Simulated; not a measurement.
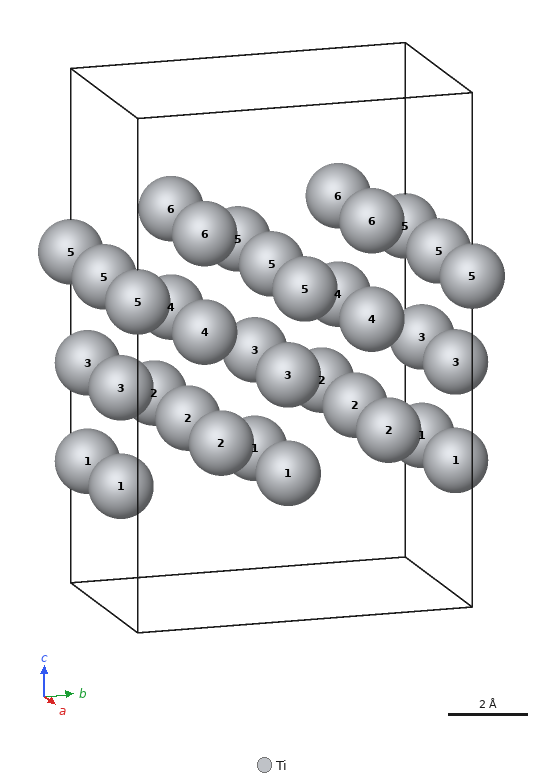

Figure 1. The starting structure (spheres-only view of the 2 × 2 repeat of the cell, with the vacuum cut short, seen slightly off an axis; atoms are numbered from 1 in the order of the input). An atom can appear more than once, as a periodic image.

**Geometry relaxation of Ti (part 1 of 2)**

- system: Ti (slab, 6 atoms in the cell)
- method: DFT LDA, scalar-relativistic, plane waves, PAW, PAW set soft_1, no spin polarisation

The structure derives from a Materials Project entry. The input holds or restrains some coordinates. Forces given for the steps count only the free coordinates. Figures and captions count atoms from 1; the log counts them from 0 in places.

Input file
```yaml
crystal:
  lattice:
    - [2.7704590407, 0.0, 0.0]
    - [0.0, 4.4509686743, 0.0]
    - [0.0, 0.0, 20.4244199057]
  atoms:
    - { symbol: Ti, position: [0.5, 0.0, 0.3427269921] }
    - { symbol: Ti, position: [0.0, 0.5, 0.4056361953] }
    - { symbol: Ti, position: [0.5, 0.0, 0.4685453984] }
    - { symbol: Ti, position: [0.5, 0.5, 0.5314546016] }
    - { symbol: Ti, position: [0.0, 0.0, 0.5943638047] }
    - { symbol: Ti, position: [0.5, 0.5, 0.6572730079] }
basis:
  ecutwfc: 420
kpoints:
  mp_grid: { grid: [10, 7, 1] }
hamiltonian:
  xc: lda
  pseudopotentials: { kind: paw, paw: { folder: soft_1 } }
scf:
  occupations: { method: gaussian, width: 0.1 }
output:
  forces: true
  eigenvalues: true
relax:
  adjacent_minimum: "off"
  f_tol: 0.03
  max_steps: 50
  constraints: [{ sites: [0, 1, 2] }]
efield:
  axis: 3
  dipole_correction: true
  ramp_width: 0.04
```

Hardware: 1 thread of Arm Neoverse V2, 24 GiB of memory available, shared host.

Launched with:
```bash
dft run input.yaml --threads 1 --pin off --max-ram 3072MiB --backend cpu --events-out ev --progress --plain --runs-dir out
```

What the program printed
```
Warning: [file] the record states the generating functional pbe (its physics header spells it `PBE`), which answers neither for hamiltonian.xc's functional nor for the lda family's — results may be inconsistent (PPs are generated against a specific XC)
Engine: dft, aarch64-unknown-linux-gnu
Pseudopotentials: kind: paw
Pseudopotential: Ti, paw, valence charge 12, recommended cutoff 420 eV (normal), [file]
Functional definition: SPW92
  exchange = slater_x
  correlation = pw_c
Crystal: 6 atoms, lattice volume = 251.858 Å³
Basis set: ecut = 420 eV, 4963 PW (Γ)
Bands: 44, of which v1, the nominal top of the filled ones, is band 36 counted from 1 (35 counted from 0)
Symmetry: 4 space group operations
k-points: 24 of 70
Non-local potential: Ti, projectors of the file, l = 0: 3, l = 1: 2, l = 2: 3, l = 3: 1
PAW form: soft (Blöchl's): semilocal exchange-correlation on the pseudo side does not see the compensation charge
PAW frozen core: Ti, regenerated for the run's functional, and the local potential with it (the file was generated under x = pbe(κ = 0.804, μ = 0.2195149727645171), c = pbe(β = 0.06672455060314922))
PAW one-centre angular grid: Ti, 590 points (default); XC on 64 Gauss nodes
Initial density: superposition of atomic densities (neutral atoms: chi_scale 0, normalization atom)
Initial wavefunctions: pseudopotential atomic-orbital guess
Functional: x = slater, c = lda
SCF iter   1: F=—  HF=-14705.365894 eV  |F-HF|=—  |Δ(HF+E_count)|=         —  Δρ=6.62e-2  dr2=1.07e2  ethr=3.10e-3  p=-0.000 e·Å  D=-6.84e-15 V/Å  ΔV_dip=0.00 eV  dr2_dipole=8.62e-8  V_vac-E_F(+/−)=8.71/8.71 eV  ⟨swp⟩=10.1  Hψ=5498  notcnv=0
efield: sawtooth ramp at fractional position 0.9800 (placed from the atoms, in the widest stretch of the axis that holds none; the zero of the levels goes with the place), width 0.0400; the density the first Hamiltonian is built on has a dipole p = -0.000 e·Å; the dipole correction subtracts the counter field D = -6.84e-15 V/Å, which shifts the + side's vacuum level by +0.00 eV against the − side's; the planar-averaged density in the ramp window peaks in size at 4.3e-7 e/Å³
preconditioner: auto → LDOS  [metal: Δε(μ)=0.009 eV  Ē_g=2.810 eV  σ=0.100 eV  W_gap=0.05  n_scr=36 (ndim 8)  ℏωp=11.5 eV  f_vac=0.498  D(μ)=9.31/eV (n_scr^D=64)  β→1.0]
SCF iter   2: F=—  HF=-14702.348568 eV  |F-HF|=—  |Δ(HF+E_count)|=    3.02e0  Δρ=6.35e-2  dr2=9.89e1  ethr=3.10e-3  p=-0.003 e·Å  D=-2.01e-3 V/Å  ΔV_dip=0.04 eV  dr2_dipole=8.21e-3  V_vac-E_F(+/−)=0.77/0.73 eV  ⟨swp⟩=8.3  Hψ=4915  notcnv=0  defer=35
SCF iter   3: F=—  HF=-14698.100899 eV  |F-HF|=—  |Δ(HF+E_count)|=    4.25e0  Δρ=1.51e-2  dr2=6.46e-1  ethr=3.10e-3  p=-0.001 e·Å  D=-4.90e-4 V/Å  ΔV_dip=0.01 eV  dr2_dipole=1.94e-5  V_vac-E_F(+/−)=4.01/4.00 eV  ⟨swp⟩=5.6  Hψ=2968  notcnv=0  defer=24
SCF iter   4: F=—  HF=-14698.047340 eV  |F-HF|=—  |Δ(HF+E_count)|=   5.36e-2  Δρ=5.15e-3  dr2=6.83e-2  ethr=8.97e-4  p=-0.000 e·Å  D=-3.03e-5 V/Å  ΔV_dip=0.00 eV  dr2_dipole=2.26e-6  V_vac-E_F(+/−)=3.71/3.71 eV  ⟨swp⟩=5.1  Hψ=2486  notcnv=0  defer=19
SCF iter   5: F=—  HF=-14698.039988 eV  |F-HF|=—  |Δ(HF+E_count)|=   7.35e-3  Δρ=1.87e-3  dr2=5.98e-3  ethr=9.48e-5  p=-0.000 e·Å  D=-4.98e-5 V/Å  ΔV_dip=0.00 eV  dr2_dipole=1.43e-5  V_vac-E_F(+/−)=3.62/3.62 eV  ⟨swp⟩=3.3  Hψ=2094  notcnv=0  defer=19
SCF iter   6: F=—  HF=-14698.043049 eV  |F-HF|=—  |Δ(HF+E_count)|=   3.06e-3  Δρ=8.41e-4  dr2=1.24e-2  ethr=8.30e-6  p=-0.000 e·Å  D=-6.70e-6 V/Å  ΔV_dip=0.00 eV  dr2_dipole=1.30e-7  V_vac-E_F(+/−)=3.57/3.57 eV  ⟨swp⟩=2.2  Hψ=1308  notcnv=0  defer=18
SCF iter   7: F=—  HF=-14698.042617 eV  |F-HF|=—  |Δ(HF+E_count)|=   4.32e-4  Δρ=2.04e-4  dr2=3.91e-4  ethr=8.30e-6  p=-0.000 e·Å  D=-3.10e-5 V/Å  ΔV_dip=0.00 eV  dr2_dipole=1.70e-7  V_vac-E_F(+/−)=3.62/3.62 eV  ⟨swp⟩=1.8  Hψ=1134  notcnv=0  defer=18
SCF iter   8: F=—  HF=-14698.042641 eV  |F-HF|=—  |Δ(HF+E_count)|=   2.43e-5  Δρ=9.53e-5  dr2=5.42e-5  ethr=5.43e-7  p=0.000 e·Å  D=2.13e-6 V/Å  ΔV_dip=-0.00 eV  dr2_dipole=3.38e-8  V_vac-E_F(+/−)=3.65/3.65 eV  ⟨swp⟩=2.5  Hψ=1341  notcnv=0  defer=18
SCF iter   9: F=-14698.042640 eV  HF=-14698.042641 eV  |F-HF|=1.13e-6  |Δ(HF+E_count)|=   5.31e-7  Δρ=2.74e-5  dr2=2.57e-6  ethr=3.12e-8  p=-0.000 e·Å  D=-3.14e-6 V/Å  ΔV_dip=0.00 eV  dr2_dipole=1.08e-9  V_vac-E_F(+/−)=3.65/3.65 eV  ⟨swp⟩=16.5  Hψ=5621  notcnv=0
SCF 1 converged in 9 iterations: F = -14698.042640 eV  dr2 = 2.57e-6
  greatest PAW one-centre occupation: 0.998 electrons in one spin orbital (limit 2), on the Ti atom at site 4 (counted from 0), in its partial waves of l = 0
relax step   1: F+E_penalty+E_count = -14698.04263969 eV  Δ(F+E_penalty+E_count) = +0.000e0 eV  max|allowed force component| = 3.963e-1 eV/Å  Δτ_max = 0.0000 Å  (9 SCF iters, dr2 threshold 2.25e-5 eV, accepted)
Initial density: handed on by an earlier stage of this run
Initial wavefunctions: those handed on with the density
iter 1 solved again at ethr=3.30e-4 eV; its pass at ethr=3.10e-3 eV (dr2=2.37e-1 eV) is discarded
SCF iter   1: F=—  HF=-14698.069017 eV  |F-HF|=—  |Δ(HF+E_count)|=         —  Δρ=4.99e-3  dr2=3.00e-1  ethr=3.30e-4  p=-0.000 e·Å  D=-3.13e-6 V/Å  ΔV_dip=0.00 eV  dr2_dipole=6.89e-2  V_vac-E_F(+/−)=3.67/3.67 eV  ⟨swp⟩=1.0  Hψ=3215  notcnv=0  defer=17
efield: sawtooth ramp at fractional position 0.9800 (handed on by an earlier solve), width 0.0400; the density the first Hamiltonian is built on has a dipole p = -0.000 e·Å; the dipole correction subtracts the counter field D = -3.13e-6 V/Å, which shifts the + side's vacuum level by +0.00 eV against the − side's; the planar-averaged density in the ramp window peaks in size at 2.8e-6 e/Å³
eigensolver tolerance schedule calibrated: the retry pair's looser diagonalisation under-reported the residual by θ = 0.21 (0.22/decade); ethr = c·dr2/N_el runs at the constant in force after the calibration composes with the one it found (an armed cap, an earlier calibration), c = 2.2e-2
preconditioner: auto → LDOS  [metal: Δε(μ)=0.028 eV  Ē_g=2.208 eV  σ=0.100 eV  W_gap=0.15  n_scr=36 (ndim 8)  ℏωp=11.5 eV  f_vac=0.521  D(μ)=8.79/eV (n_scr^D=56)  β→1.0]
SCF iter   2: F=—  HF=-14698.059390 eV  |F-HF|=—  |Δ(HF+E_count)|=   9.63e-3  Δρ=2.60e-3  dr2=3.43e-2  ethr=9.02e-5  p=0.000 e·Å  D=3.21e-4 V/Å  ΔV_dip=-0.01 eV  dr2_dipole=8.28e-4  V_vac-E_F(+/−)=3.65/3.66 eV  ⟨swp⟩=2.8  Hψ=1971  notcnv=0  defer=17
SCF iter   3: F=—  HF=-14698.055600 eV  |F-HF|=—  |Δ(HF+E_count)|=   3.79e-3  Δρ=8.13e-4  dr2=5.34e-3  ethr=1.03e-5  p=-0.003 e·Å  D=-2.02e-3 V/Å  ΔV_dip=0.04 eV  dr2_dipole=7.87e-4  V_vac-E_F(+/−)=3.70/3.66 eV  ⟨swp⟩=2.9  Hψ=2054  notcnv=0  defer=17
SCF iter   4: F=—  HF=-14698.055020 eV  |F-HF|=—  |Δ(HF+E_count)|=   5.80e-4  Δρ=2.52e-4  dr2=5.69e-4  ethr=1.61e-6  p=-0.004 e·Å  D=-2.64e-3 V/Å  ΔV_dip=0.05 eV  dr2_dipole=2.11e-4  V_vac-E_F(+/−)=3.72/3.66 eV  ⟨swp⟩=2.3  Hψ=1789  notcnv=0  defer=17
SCF iter   5: F=—  HF=-14698.055015 eV  |F-HF|=—  |Δ(HF+E_count)|=   5.12e-6  Δρ=6.66e-5  dr2=1.06e-5  ethr=1.71e-7  p=-0.004 e·Å  D=-3.09e-3 V/Å  ΔV_dip=0.06 eV  dr2_dipole=1.13e-6  V_vac-E_F(+/−)=3.72/3.66 eV  ⟨swp⟩=2.5  Hψ=1558  notcnv=0  defer=17
SCF iter   6: F=-14698.055021 eV  HF=-14698.055022 eV  |F-HF|=9.08e-7  |Δ(HF+E_count)|=   6.93e-6  Δρ=2.39e-5  dr2=2.89e-6  ethr=2.95e-9  p=-0.005 e·Å  D=-3.39e-3 V/Å  ΔV_dip=0.07 eV  dr2_dipole=2.20e-8  V_vac-E_F(+/−)=3.73/3.66 eV  ⟨swp⟩=12.0  Hψ=4528  notcnv=0
SCF 2 converged in 6 iterations: F = -14698.055021 eV  dr2 = 2.89e-6
  greatest PAW one-centre occupation: 0.998 electrons in one spin orbital (limit 2), on the Ti atom at site 1 (counted from 0), in its partial waves of l = 0
relax step   2: F+E_penalty+E_count = -14698.05502103 eV  Δ(F+E_penalty+E_count) = -1.238e-2 eV  max|allowed force component| = 1.773e-1 eV/Å  Δτ_max = 0.0737 Å  (6 SCF iters, dr2 threshold 9.82e-6 eV, accepted)
SCF iter   1: F=—  HF=-14698.063413 eV  |F-HF|=—  |Δ(HF+E_count)|=         —  Δρ=2.63e-3  dr2=1.16e-1  ethr=8.96e-4  p=-0.005 e·Å  D=-3.39e-3 V/Å  ΔV_dip=0.07 eV  dr2_dipole=1.80e-2  V_vac-E_F(+/−)=3.73/3.66 eV  ⟨swp⟩=3.0  Hψ=1865  notcnv=0  defer=13
efield: sawtooth ramp at fractional position 0.9800 (handed on by an earlier solve), width 0.0400; the density the first Hamiltonian is built on has a dipole p = -0.005 e·Å; the dipole correction subtracts the counter field D = -3.39e-3 V/Å, which shifts the + side's vacuum level by +0.07 eV against the − side's; the planar-averaged density in the ramp window peaks in size at 3.4e-6 e/Å³
preconditioner: auto → LDOS  [metal: Δε(μ)=0.034 eV  Ē_g=2.211 eV  σ=0.100 eV  W_gap=0.19  n_scr=36 (ndim 8)  ℏωp=11.5 eV  f_vac=0.521  D(μ)=8.47/eV (n_scr^D=56)  β→1.0]
SCF iter   2: F=—  HF=-14698.059184 eV  |F-HF|=—  |Δ(HF+E_count)|=   4.23e-3  Δρ=1.11e-3  dr2=8.07e-3  ethr=1.62e-4  p=-0.003 e·Å  D=-2.25e-3 V/Å  ΔV_dip=0.05 eV  dr2_dipole=4.37e-5  V_vac-E_F(+/−)=3.70/3.66 eV  ⟨swp⟩=1.0  Hψ=1249  notcnv=0  defer=13
SCF iter   3: F=—  HF=-14698.058735 eV  |F-HF|=—  |Δ(HF+E_count)|=   4.49e-4  Δρ=3.59e-4  dr2=9.26e-4  ethr=1.12e-5  p=-0.004 e·Å  D=-2.94e-3 V/Å  ΔV_dip=0.06 eV  dr2_dipole=4.77e-5  V_vac-E_F(+/−)=3.72/3.66 eV  ⟨swp⟩=2.2  Hψ=1433  notcnv=0  defer=13
SCF iter   4: F=—  HF=-14698.058658 eV  |F-HF|=—  |Δ(HF+E_count)|=   7.72e-5  Δρ=8.25e-5  dr2=3.38e-5  ethr=1.29e-6  p=-0.004 e·Å  D=-2.95e-3 V/Å  ΔV_dip=0.06 eV  dr2_dipole=8.18e-9  V_vac-E_F(+/−)=3.72/3.66 eV  ⟨swp⟩=2.0  Hψ=1453  notcnv=0  defer=13
SCF iter   5: F=—  HF=-14698.058662 eV  |F-HF|=—  |Δ(HF+E_count)|=   3.73e-6  Δρ=3.02e-5  dr2=4.34e-6  ethr=4.69e-8  p=-0.004 e·Å  D=-3.10e-3 V/Å  ΔV_dip=0.06 eV  dr2_dipole=1.25e-7  V_vac-E_F(+/−)=3.72/3.66 eV  ⟨swp⟩=2.8  Hψ=1766  notcnv=0  defer=13
SCF iter   6: F=-14698.058664 eV  HF=-14698.058664 eV  |F-HF|=6.82e-8  |Δ(HF+E_count)|=   1.81e-6  Δρ=9.38e-6  dr2=3.78e-7  ethr=2.73e-9  p=-0.004 e·Å  D=-3.20e-3 V/Å  ΔV_dip=0.07 eV  dr2_dipole=3.93e-8  V_vac-E_F(+/−)=3.72/3.66 eV  ⟨swp⟩=10.9  Hψ=4339  notcnv=0
SCF 3 converged in 6 iterations: F = -14698.058664 eV  dr2 = 3.78e-7
relax step   3: F+E_penalty+E_count = -14698.05866369 eV  Δ(F+E_penalty+E_count) = -3.643e-3 eV  max|allowed force component| = 4.642e-2 eV/Å  Δτ_max = 0.0384 Å  (6 SCF iters, dr2 threshold 1.96e-6 eV, accepted)
SCF iter   1: F=—  HF=-14698.059747 eV  |F-HF|=—  |Δ(HF+E_count)|=         —  Δρ=1.37e-3  dr2=4.25e-2  ethr=2.46e-4  p=-0.004 e·Å  D=-3.20e-3 V/Å  ΔV_dip=0.07 eV  dr2_dipole=1.04e-2  V_vac-E_F(+/−)=3.72/3.66 eV  ⟨swp⟩=2.0  Hψ=1661  notcnv=0  defer=9
efield: sawtooth ramp at fractional position 0.9800 (handed on by an earlier solve), width 0.0400; the density the first Hamiltonian is built on has a dipole p = -0.004 e·Å; the dipole correction subtracts the counter field D = -3.20e-3 V/Å, which shifts the + side's vacuum level by +0.07 eV against the − side's; the planar-averaged density in the ramp window peaks in size at 3.3e-6 e/Å³
preconditioner: auto → LDOS  [metal: Δε(μ)=0.038 eV  Ē_g=2.203 eV  σ=0.100 eV  W_gap=0.21  n_scr=36 (ndim 8)  ℏωp=11.5 eV  f_vac=0.519  D(μ)=8.69/eV (n_scr^D=56)  β→1.0]
SCF iter   2: F=—  HF=-14698.058750 eV  |F-HF|=—  |Δ(HF+E_count)|=   9.97e-4  Δρ=4.26e-4  dr2=1.01e-3  ethr=5.91e-5  p=-0.005 e·Å  D=-3.54e-3 V/Å  ΔV_dip=0.07 eV  dr2_dipole=4.93e-5  V_vac-E_F(+/−)=3.73/3.66 eV  ⟨swp⟩=1.0  Hψ=1248  notcnv=0  defer=9
SCF iter   3: F=—  HF=-14698.058802 eV  |F-HF|=—  |Δ(HF+E_count)|=   5.12e-5  Δρ=1.77e-4  dr2=1.48e-4  ethr=1.41e-6  p=-0.005 e·Å  D=-3.50e-3 V/Å  ΔV_dip=0.07 eV  dr2_dipole=1.19e-7  V_vac-E_F(+/−)=3.73/3.65 eV  ⟨swp⟩=2.2  Hψ=1487  notcnv=0  defer=9
SCF iter   4: F=—  HF=-14698.058784 eV  |F-HF|=—  |Δ(HF+E_count)|=   1.79e-5  Δρ=4.04e-5  dr2=9.54e-6  ethr=2.05e-7  p=-0.005 e·Å  D=-3.45e-3 V/Å  ΔV_dip=0.07 eV  dr2_dipole=1.19e-6  V_vac-E_F(+/−)=3.73/3.65 eV  ⟨swp⟩=2.1  Hψ=1598  notcnv=0  defer=9
SCF iter   5: F=—  HF=-14698.058799 eV  |F-HF|=—  |Δ(HF+E_count)|=   1.57e-5  Δρ=1.13e-5  dr2=8.89e-7  ethr=1.33e-8  p=-0.005 e·Å  D=-3.43e-3 V/Å  ΔV_dip=0.07 eV  dr2_dipole=5.70e-8  V_vac-E_F(+/−)=3.72/3.65 eV  ⟨swp⟩=2.2  Hψ=1414  notcnv=0  defer=9
SCF iter   6: F=-14698.058800 eV  HF=-14698.058800 eV  |F-HF|=7.74e-9  |Δ(HF+E_count)|=   3.66e-7  Δρ=4.19e-6  dr2=7.18e-8  ethr=1.39e-10  p=-0.005 e·Å  D=-3.40e-3 V/Å  ΔV_dip=0.07 eV  dr2_dipole=3.49e-9  V_vac-E_F(+/−)=3.72/3.65 eV  ⟨swp⟩=10.6  Hψ=4754  notcnv=0
SCF 4 converged in 6 iterations: F = -14698.058800 eV  dr2 = 7.18e-8
relax step   4: F+E_penalty+E_count = -14698.05879962 eV  Δ(F+E_penalty+E_count) = -1.359e-4 eV  max|allowed force component| = 1.263e-2 eV/Å  Δτ_max = 0.0120 Å  (6 SCF iters, accepted)
```
